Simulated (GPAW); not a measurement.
# Optical spectrum of SnO2 (Cassiterite), level by level, part 2 of 2

Settings are changed, step by step, from a base run on SnO2 (Cassiterite).

GPAW 26.7.0; DFT, PBE, plane-wave PAW (GPAW data sets), scalar-relativistic, RPA, optical limit.

So far, electronic dielectric constant ε∞, mean over x, y and z (by symmetry where fewer were run): step 4 (dielectric function, RPA) 4.25.

**8. Broadening, 0.02 eV**

The broadening is typed; it stands in for lifetimes and for the finite mesh, and it sets peak heights.

This step: DFT, PBE, plane-wave PAW (GPAW data sets), scalar-relativistic, RPA, optical limit (GPAW 26.7.0).

df.py

```python
from gpaw.response.df import DielectricFunction

df = DielectricFunction('full.gpw', frequencies={'type': 'nonlinear', 'domega0': 0.03, 'omega2': 8},
                        ecut=30,
                        eta=0.02,
                        nbands=51,
                        txt='df.txt')
for direction in ['x']:
    df.get_dielectric_function(xc='RPA', direction=direction, filename=f'df_{direction}.csv')
```

Run with:

```console
$ OMP_NUM_THREADS=1 python df.py
```

Numbers of over 12 decimals in the logs are rounded to 6 here.

Log:

```text
Using integrator: PointIntegrator
NonLinearFrequencyDescriptor(from 0.000 to 48.709 eV, 462 points)
Nonperiodic BCs:  [False False False]
Using integrator: PointIntegrator
NonLinearFrequencyDescriptor(from 0.000 to 48.709 eV, 462 points)
Nonperiodic BCs:  [False False False]

Calculating chi0 body with:
    Ground state adapter containing:
    Number of spins: 1
    Number of kpoints: 288
    Number of irreducible kpoints: 65
    Number of completely occupied states: 26
    Number of partially occupied states: 26

    Linear response parametrization:
    q_c: [0.0, 0.0, 0.0]
[...]
Calculating chi0 optical extensions with:
    Ground state adapter containing:
    Number of spins: 1
    Number of kpoints: 288
    Number of irreducible kpoints: 65
    Number of completely occupied states: 26
    Number of partially occupied states: 26

    Linear response parametrization:
    Number of frequency points: 462
    Planewave cutoff: 30.0
    Number of bands: 51
    Number of planewaves: 31
    Broadening (eta): 0.02
Integrating chi0 head and wings.

Symmetries of q_c:
    Direct symmetries (Uq -> q): 8
    Indirect symmetries (TUq -> q): 0
In total 8 allowed symmetries.

65 groups of equivalent kpoints. 77.430556% reduction.

Integral kind: spectral function wings
```

Run time: 24 s. Hardware: 1 thread of Arm Neoverse V1, shared host; peak memory 0.26 GiB.

This step gave:

| Property | Result |
| --- | --- |
| electronic dielectric constant ε∞ along x | 4.154 |

The Im ε has structure finer than the step of the table below, so its rows give means over 1 eV, whole bins alone (the curve runs from 0 to 24.7 eV). Peaks (eV: height): base run 2.1: 1.23, 3.4: 1.65, 6.4: 3.39, 6.9: 4.10, 9.8: 4.12, 14.2: 3.86; broadening, 0.02 eV 6.4: 4.41, 6.8: 5.24, 7.2: 4.78, 8.9: 4.38, 9.4: 4.54, 9.8: 4.72, 10.2: 5.06.

The runs together. Im ε against photon energy; means over each step:

| photon energy (eV) | base run | broadening, 0.02 eV |
| --- | --- | --- |
| 1 | 0.0299 | 0.00603 |
| 2 | 0.411 | 0.380 |
| 3 | 1.10 | 1.18 |
| 4 | 1.20 | 1.18 |
| 5 | 1.42 | 1.33 |
| 6 | 2.42 | 2.55 |
| 7 | 3.54 | 3.67 |
| 8 | 2.46 | 2.39 |
| 9 | 3.12 | 3.14 |
| 10 | 3.77 | 3.88 |
| 11 | 2.83 | 2.84 |
| 12 | 2.38 | 2.34 |
| 13 | 2.52 | 2.49 |
| 14 | 3.58 | 3.72 |
| 15 | 2.84 | 2.85 |
| 16 | 2.18 | 2.18 |
| 17 | 1.80 | 1.79 |
| 18 | 1.42 | 1.42 |
| 19 | 1.09 | 1.07 |
| 20 | 0.879 | 0.858 |
| 21 | 0.905 | 0.908 |
| 22 | 0.905 | 0.913 |
| 23 | 0.793 | 0.786 |
| 24 | 0.710 | 0.701 |

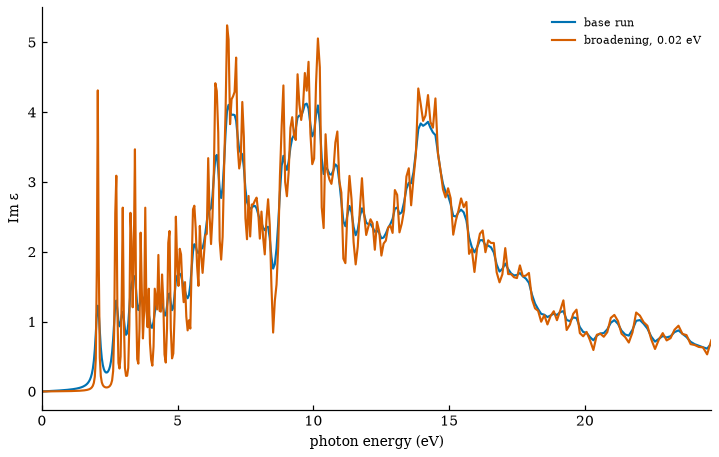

Im ε, plotted against photon energy.

ε∞ along x stays at 4.15, at about the same cost with the bands' step included (this step alone took 24 s, against 24 s). The two runs hold different numbers of directions, so their times don't compare closely.

**9. The ladder**

Times include the step that made the bands; memory is that of the last step alone.

Times are for 1 thread of Arm Neoverse V1, shared host. The series side by side:

| no. | run | electronic dielectric constant ε∞ along x | time | memory (GiB) |
| --- | --- | --- | --- | --- |
| 1 | dielectric function, RPA | 4.153 | 2.8 min | 0.26 |
| 2 | long-range kernel, α = 0.8 with scissors of 0.5 eV | 4.629 | 2.8 min | 0.26 |
| 3 | scissors of 2 eV | 3.492 | 2.8 min | 0.26 |
| 4 | bootstrap kernel with scissors of 1 eV | 4.534 | 2.8 min | 0.26 |
| 5 | broadening, 0.02 eV | 4.154 | 2.8 min | 0.26 |

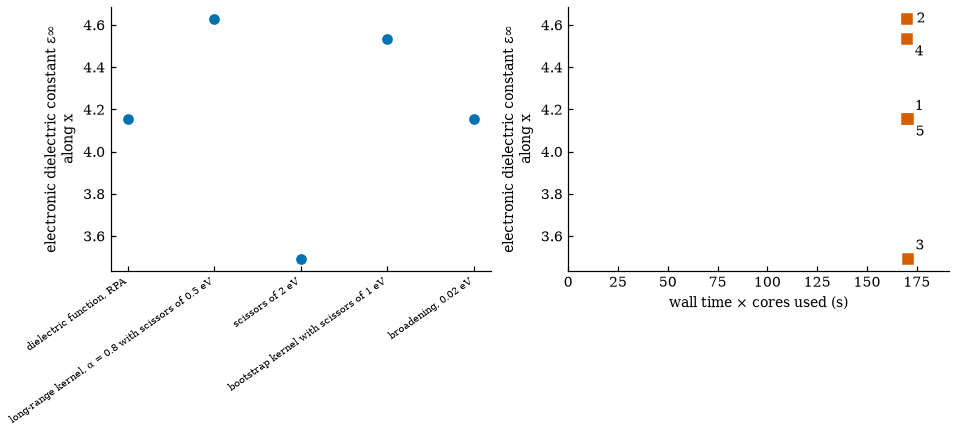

The series as plots; the last panel sets the first result against cost, with the runs numbered as in the table.

**10. Results**

* electronic dielectric constant ε∞, mean over x, y and z (by symmetry where fewer were run) (RPA): 4.25

**Reading.** ε∞ moves most in “scissors of 2 eV, E ∥ x” (-16 %), “long-range kernel, α = 0.8 with scissors of 0.5 eV, E ∥ x” (+11 %) and “bootstrap kernel with scissors of 1 eV, E ∥ x” (+9 %). It changes by under 1 % in “broadening, 0.02 eV, E ∥ x”. On the mesh the gap is 1.28 eV and the least direct gap 1.28 eV. Across the runs of step 9 the electronic dielectric constant ε∞ along x runs from 3.49 (scissors of 2 eV) to 4.63 (long-range kernel, α = 0.8 with scissors of 0.5 eV). In the base spectrum excitons and phonon-assisted transitions are missing; PBE gaps are as a rule too small, which pulls the onset down and ε∞ up. Long-range and bootstrap kernels model the attraction of electron and hole only roughly. Spin-orbit coupling is left out although heavy atoms are present. The curves end at 25 eV, about where the summed bands run out. In this version of GPAW the matrix elements of the optical limit are incomplete, which can lower ε − 1 by up to a tenth where first-row anions or d states rule, and shift it by more in d metals. In the base run the sum runs over mesh points 0.25 Å⁻¹ apart with no interpolation, so peaks are partly noise of the mesh; over so small a direct gap single mesh points weigh heavily, so ε∞, n and their changes from run to run can be far off.

[Machine, clock and banner lines and Python warnings are left out of the logs.]

[Logs are printed without paths, hosts, clocks, repeated set-up lines and the standing remarks that a program may print on its own settings, such as how far it seeks lower states.]

[Hosts, paths, dates, database ids (printed as entryN), source tags and the programs' standing remarks are cut or masked in the printed files.]
